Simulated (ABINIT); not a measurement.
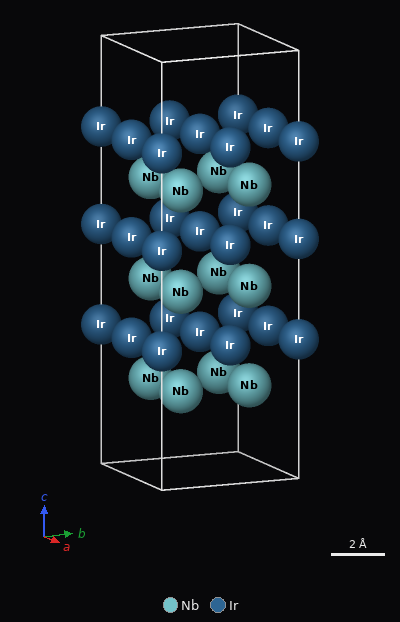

**Figure 1.** The input geometry (spheres-only view of the 2 × 2 repeat of the cell, with the vacuum cut short, seen slightly off an axis). An atom can appear more than once, as a periodic image.

**NbIr: workfunction calculation (part 1 of 2)**

NbIr (slab, 6 atoms in the cell), computed with Kohn-Sham DFT of a periodic cell, PBE, JTH PAW PBE v2.0, no spin polarisation (ABINIT 10.8.3).

The structure derives from an entry of the Crystallography Open Database.

**The input**
```
pp_dirpath "./"
pseudos "Nb.GGA_PBE-JTH.xml, Ir.GGA_PBE-JTH.xml"

acell 3*1.0 Angstrom
rprim
     2.8480000000     0.0000000000     0.0000000000
     0.0000000000     2.8480000000     0.0000000000
     0.0000000000     0.0000000000    24.6575000000
ntypat 2
znucl 41 77
natom 6
typat 1 2 1 2 1 2
xred
     0.5000000000     0.5000000000     0.3041670900
     0.0000000000     0.0000000000     0.3825002500
     0.5000000000     0.5000000000     0.4608334200
     0.0000000000     0.0000000000     0.5406732500
     0.5000000000     0.5000000000     0.6202875000
     0.0000000000     0.0000000000     0.6942211400
chkprim 0
chksymtnons 0
tolsym 1.0e-6

ecut 16.0
pawecutdg 32.0
pawxcdev 0

kptopt 1
ngkpt 9 9 1
nshiftk 1
shiftk 0.0 0.0 0.0

ixc 11

nband 51
occopt 3
tsmear 0.00183747

nstep 120
tolvrs 1.0e-9

iomode 3
prtwf 0
prteig 0
prtebands 0
enunit 1
prtden 1
prtvha 1
prtvclmb 1
prtpot 1
```

Launch command:
```bash
mpirun --bind-to none -np 4 abinit run.abi > log 2>&1
```

**Log**
```
.Version 10.8.3 of ABINIT
 Symmetries : space group P4 m m (# 99); Bravais tP (primitive tetrag.)
================================================================================
 Values of the parameters that define the memory need of the present run
     intxc =       0    ionmov =       0      iscf =      17    lmnmax =      18
     lnmax =       6     mgfft =     180  mpssoang =       3    mqgrid =   11866
     natom =       6  nloc_mem =       2    nspden =       1   nspinor =       1
    nsppol =       1      nsym =       8    n1xccc =       1    ntypat =       2
    occopt =       3   xclevel =       2
       mpw =        4154          nfft =       72000          nkpt =          15
Pmy_natom=         2
 PAW method is used; the additional fine FFT grid is defined by:
   mgfftf=       240    nfftf =    216000
================================================================================
================================================================================

--------------------------------------------------------------------------------
------------- Echo of variables that govern the present computation ------------
--------------------------------------------------------------------------------
 -outvars: echo values of preprocessed input variables --------
            acell      1.8897261259E+00  1.8897261259E+00  1.8897261259E+00 Bohr
              amu      9.29063800E+01  1.92220000E+02
          chkprim           0
      chksymtnons           0
             ecut      1.60000000E+01 Hartree
           enunit           1
              ixc          11
         kptrlatt        9    0    0      0    9    0      0    0    1
          kptrlen      4.84374601E+01
            natom           6
            nband          51
            ngfft          20      20     180
          ngfftdg          30      30     240
             nkpt          15
            nstep         120
             nsym           8
           ntypat           2
           occopt           3
        pawecutdg      3.20000000E+01 Hartree
         pawxcdev           0
        prtebands           0
           prteig           0
           prtpot           1
         prtvclmb           1
           prtvha           1
            prtwf           0
            rprim      2.8480000000E+00  0.0000000000E+00  0.0000000000E+00
                       0.0000000000E+00  2.8480000000E+00  0.0000000000E+00
                       0.0000000000E+00  0.0000000000E+00  2.4657500000E+01
          spgroup          99
           tolsym      1.00000000E-06
           tolvrs      1.00000000E-09
           tsmear      1.83747000E-03 Hartree
            typat      1  2  1  2  1  2
           useylm           1
           xangst      1.4240000000E+00  1.4240000000E+00  7.5000000217E+00
                       0.0000000000E+00  0.0000000000E+00  9.4314999144E+00
                       1.4240000000E+00  1.4240000000E+00  1.1363000054E+01
                       0.0000000000E+00  0.0000000000E+00  1.3331650662E+01
                       1.4240000000E+00  1.4240000000E+00  1.5294739031E+01
                       0.0000000000E+00  0.0000000000E+00  1.7117757760E+01
            xcart      2.6909700033E+00  2.6909700033E+00  1.4172945985E+01
                       0.0000000000E+00  0.0000000000E+00  1.7822951795E+01
                       2.6909700033E+00  2.6909700033E+00  2.1472958070E+01
                       0.0000000000E+00  0.0000000000E+00  2.5193168557E+01
                       2.6909700033E+00  2.6909700033E+00  2.8902867936E+01
                       0.0000000000E+00  0.0000000000E+00  3.2347874055E+01
             xred      5.0000000000E-01  5.0000000000E-01  3.0416709000E-01
                       0.0000000000E+00  0.0000000000E+00  3.8250025000E-01
                       5.0000000000E-01  5.0000000000E-01  4.6083342000E-01
                       0.0000000000E+00  0.0000000000E+00  5.4067325000E-01
                       5.0000000000E-01  5.0000000000E-01  6.2028750000E-01
                       0.0000000000E+00  0.0000000000E+00  6.9422114000E-01
            znucl       41.00000   77.00000

================================================================================

 chkinp: Checking input parameters for consistency.

================================================================================
== DATASET  1 ==================================================================

--- !DatasetInfo
iteration_state: {dtset: 1, }
dimensions: {natom: 6, nkpt: 15, mband: 51, nsppol: 1, nspinor: 1, nspden: 1, mpw: 4154, }
cutoff_energies: {ecut:  16.0, pawecutdg:  32.0, }
electrons: {nelect:   8.40000000E+01, charge:   0.00000000E+00, occopt:   3.00000000E+00, tsmear:   1.83747000E-03, }
meta: {optdriver: 0, ionmov: 0, optcell: 0, iscf: 17, paral_kgb: 0, }
...

 Exchange-correlation functional for the present dataset will be:
  GGA: Perdew-Burke-Ernzerhof functional - ixc=11
  J.P.Perdew, K.Burke, M.Ernzerhof, PRL 77, 3865 (1996)

 Real(R)+Recip(G) space primitive vectors, cartesian coordinates (Bohr,Bohr^-1):
 R(1)=  5.3819400  0.0000000  0.0000000  G(1)=  0.1858066  0.0000000  0.0000000
 R(2)=  0.0000000  5.3819400  0.0000000  G(2)=  0.0000000  0.1858066  0.0000000
 R(3)=  0.0000000  0.0000000 46.5959219  G(3)=  0.0000000  0.0000000  0.0214611
 Unit cell volume ucvol=  1.3496638E+03 bohr^3
 Angles (23,13,12)=  9.00000000E+01  9.00000000E+01  9.00000000E+01 degrees

 Coarse grid specifications (used for wave-functions):

 getcut: wavevector=  0.0000  0.0000  0.0000  ngfft=  20  20 180
         ecut(hartree)=     16.000   => boxcut(ratio)=   2.06379

 Fine grid specifications (used for densities):

 getcut: wavevector=  0.0000  0.0000  0.0000  ngfft=  30  30 240
         ecut(hartree)=     32.000   => boxcut(ratio)=   2.02266

--- Pseudopotential description ------------------------------------------------
- pspini: atom type   1  psp file is ./Nb.GGA_PBE-JTH.xml
 Pseudopotential format is: paw10
 basis_size (lnmax)=  6 (lmn_size= 18), orbitals=   0   0   1   1   2   2
 Spheres core radius: rc_sph= 2.22094190
 Shapefunction is BESSEL type: shapef(r,l)=aa(1,l)*jl(q(1,l)*r)+aa(2,l)*jl(q(2,l)*r)
 Radius for shape functions =  1.90969629
 Compensation charge density is not taken into account in XC energy/potential

- pspini: atom type   2  psp file is ./Ir.GGA_PBE-JTH.xml
 Pseudopotential format is: paw10
 basis_size (lnmax)=  6 (lmn_size= 18), orbitals=   0   0   1   1   2   2
 Spheres core radius: rc_sph= 2.51065676
 Shapefunction is SIN type: shapef(r)=[sin(pi*r/rshp)/(pi*r/rshp)]**2
 Radius for shape functions =  2.20407242
 Compensation charge density is not taken into account in XC energy/potential

   1.27806650E+04                                ecore*ucvol(ha*bohr**3)
--------------------------------------------------------------------------------

================================================================================

--- !BeginCycle
iteration_state: {dtset: 1, }
solver: {iscf: 17, nstep: 120, nline: 4, wfoptalg: 10, }
tolerances: {tolvrs: 1.00E-09, }
...

     iter   Etot(hartree)      deltaE(h)  residm     nres2
 ETOT  1  -400.03012965733    -4.000E+02 1.555E+01 2.722E+01
 ETOT  2  -403.85683208607    -3.827E+00 2.381E-02 2.100E+01
 ETOT  3  -403.80020284479     5.663E-02 2.289E-02 2.003E+01
 ETOT  4  -403.75115637780     4.905E-02 8.637E-03 1.760E+00
 ETOT  5  -403.75903425446    -7.878E-03 4.227E-03 3.988E+00
 ETOT  6  -403.74877608864     1.026E-02 2.422E-03 1.080E+00
 ETOT  7  -403.74523939736     3.537E-03 9.948E-04 2.195E-01
 ETOT  8  -403.74420760916     1.032E-03 1.357E-03 5.563E-02
 ETOT  9  -403.74371345351     4.942E-04 5.900E-04 4.543E-02
 ETOT 10  -403.74339342799     3.200E-04 8.657E-04 2.153E-02
 ETOT 11  -403.74310009076     2.933E-04 6.004E-04 8.788E-03
 ETOT 12  -403.74309275610     7.335E-06 4.583E-04 9.310E-03
 ETOT 13  -403.74293854518     1.542E-04 4.524E-04 4.807E-03
 ETOT 14  -403.74284151638     9.703E-05 2.016E-04 3.623E-03
 ETOT 15  -403.74267109787     1.704E-04 2.638E-04 2.526E-03
 ETOT 16  -403.74247357106     1.975E-04 1.453E-04 1.795E-03
 ETOT 17  -403.74230710733     1.665E-04 1.348E-04 1.338E-03
 ETOT 18  -403.74223060930     7.650E-05 1.046E-04 1.088E-03
 ETOT 19  -403.74215469699     7.591E-05 9.967E-05 9.220E-04
 ETOT 20  -403.74209559238     5.910E-05 7.535E-05 7.963E-04
 ETOT 21  -403.74204234736     5.325E-05 7.254E-05 7.148E-04
 ETOT 22  -403.74200043349     4.191E-05 5.428E-05 6.479E-04
 ETOT 23  -403.74193273538     6.770E-05 5.204E-05 5.521E-04
 ETOT 24  -403.74191796538     1.477E-05 3.877E-05 5.262E-04
 ETOT 25  -403.74185749659     6.047E-05 3.680E-05 4.284E-04
 ETOT 26  -403.74181202058     4.548E-05 2.691E-05 3.396E-04
 ETOT 27  -403.74175734142     5.468E-05 2.563E-05 2.247E-04
 ETOT 28  -403.74175765224    -3.108E-07 1.887E-05 1.998E-04
 ETOT 29  -403.74170897659     4.868E-05 1.736E-05 4.676E-05
 ETOT 30  -403.74169855033     1.043E-05 1.255E-05 1.248E-05
 ETOT 31  -403.74171230402    -1.375E-05 1.216E-05 1.134E-06
 ETOT 32  -403.74170969212     2.612E-06 8.916E-06 1.827E-06
 ETOT 33  -403.74171315717    -3.465E-06 8.590E-06 8.611E-07
 ETOT 34  -403.74171255321     6.040E-07 6.329E-06 9.309E-07
 ETOT 35  -403.74171450245    -1.949E-06 6.354E-06 4.626E-07
 ETOT 36  -403.74171512673    -6.243E-07 4.492E-06 3.809E-07
 ETOT 37  -403.74171570572    -5.790E-07 4.849E-06 1.893E-07
 ETOT 38  -403.74171586727    -1.615E-07 3.426E-06 1.518E-07
 ETOT 39  -403.74171622152    -3.543E-07 3.702E-06 1.049E-07
 ETOT 40  -403.74171663909    -4.176E-07 2.620E-06 6.212E-08
 ETOT 41  -403.74171674252    -1.034E-07 2.826E-06 5.065E-08
 ETOT 42  -403.74171686097    -1.185E-07 1.999E-06 3.933E-08
 ETOT 43  -403.74171687818    -1.721E-08 2.155E-06 3.568E-08
 ETOT 44  -403.74171689637    -1.819E-08 1.523E-06 3.356E-08
 ETOT 45  -403.74171699020    -9.383E-08 1.642E-06 2.128E-08
 ETOT 46  -403.74171701537    -2.517E-08 1.161E-06 1.785E-08
 ETOT 47  -403.74171705306    -3.769E-08 1.251E-06 1.482E-08
 ETOT 48  -403.74171708153    -2.847E-08 8.841E-07 1.210E-08
 ETOT 49  -403.74171709899    -1.746E-08 9.517E-07 1.110E-08
 ETOT 50  -403.74171711551    -1.652E-08 7.581E-07 9.824E-09
 ETOT 51  -403.74171713384    -1.832E-08 7.242E-07 8.420E-09
```

Time and hardware: the ABINIT run behind this took 3.3 min of wall time on 4 MPI ranks of Arm Neoverse V2. The host was shared with other jobs, which can slow a run.
